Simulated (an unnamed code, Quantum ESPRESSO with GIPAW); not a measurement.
# K2CO3: which site gives which 17O line?

The values are calculated: DFT, PBE, plane-wave PAW (pslibrary 1.0.0 recipes), scalar-relativistic, GIPAW shieldings (Quantum ESPRESSO with GIPAW, a patched development version); field gradients by the unnamed code. Shieldings are without the macroscopic shape term, which is common to all sites.

```
CELL_PARAMETERS angstrom
2.83750 -4.96000 0.00000
2.83750 4.96000 0.00000
-0.83096 0.00000 6.96863
ATOMIC_POSITIONS crystal
K 0.00000 0.00000 0.50000
K 0.00000 0.00000 0.00000
K 0.33200 0.66800 0.25000
K 0.66800 0.33200 0.75000
O 0.57300 0.78300 0.70700
O 0.21700 0.42700 0.79300
O 0.42700 0.21700 0.29300
O 0.78300 0.57300 0.20700
O 0.20200 0.79800 0.75000
O 0.79800 0.20200 0.25000
C 0.33300 0.66700 0.75000
C 0.66700 0.33300 0.25000
```

The cell is an entry of the Crystallography Open Database; it need not be the form that is stable at ambient conditions.

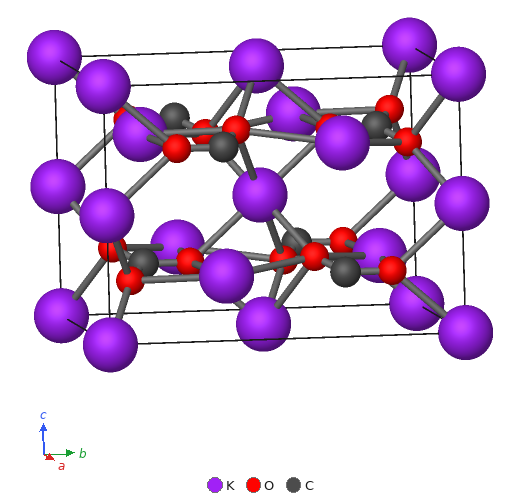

The structure (potassium purple, oxygen red, carbon dark grey). Some periodic images of atoms are drawn too.

The O sites:

```
site  atom no.  atoms in cell  site symmetry  surroundings     bonds (Å)
O(1)         5              4              1  bound to CK5  1.25 to 3.31
O(2)         9              2              2  bound to CK4  1.30 to 2.86
```

The lines, in order of position:

```
line  σ_iso (ppm)  relative area  span (ppm)   skew  |C_Q| (MHz)   η_Q
   A         76.9              2       203.9   0.09         7.05  0.81
   B         65.5              1       184.2  -0.22         7.17  0.98
```

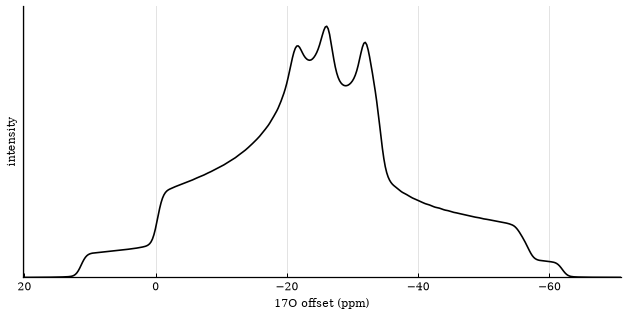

Simulated spectrum: 17O fast MAS, 20 T (115.5 MHz), central transition to second order, lines broadened by 1.5 ppm; the axis counts ppm from the isotropic position of the most shielded site, as −Δσ; rigid lattice, with dipolar and J couplings and satellite transitions left out. Most prominent maxima (ppm: height): -21.7: 0.92, -26.1: 1.00, -31.9: 0.94.

Q: Assign the lines to the sites.

The calculated assignment is A is O(1) (bound to CK5); B is O(2) (bound to CK4). The areas settle A and B, whose multiplicities are unique.

Wall times in the study that this comes from, which may hold more runs than are used here (PBE, K2CO3, 12 atoms), on shared hosts:

| program | run | k-mesh | cutoff | hardware | wall time |
| --- | --- | --- | --- | --- | --- |
| unnamed code | SCF and fields at the nuclei | 4×4×3 | 420 eV | 4 threads of Arm Neoverse V2 | 2.3 s |

Each time is that of one step. Some steps read the files of earlier runs, which need not all be listed here.

[Banner, clock, file and message-heading lines were taken out of the pw.x and gipaw.x logs.]

[Logs are printed without paths, hosts, clocks, repeated set-up lines and the standing remarks that a program may print on its own settings, such as how far it seeks lower states.]

[Hosts, paths, dates, database ids (printed as entryN), source tags and the programs' standing remarks are cut or masked in the printed files.]

[This study's Quantum ESPRESSO runs used a patched development version (8.0dev).]
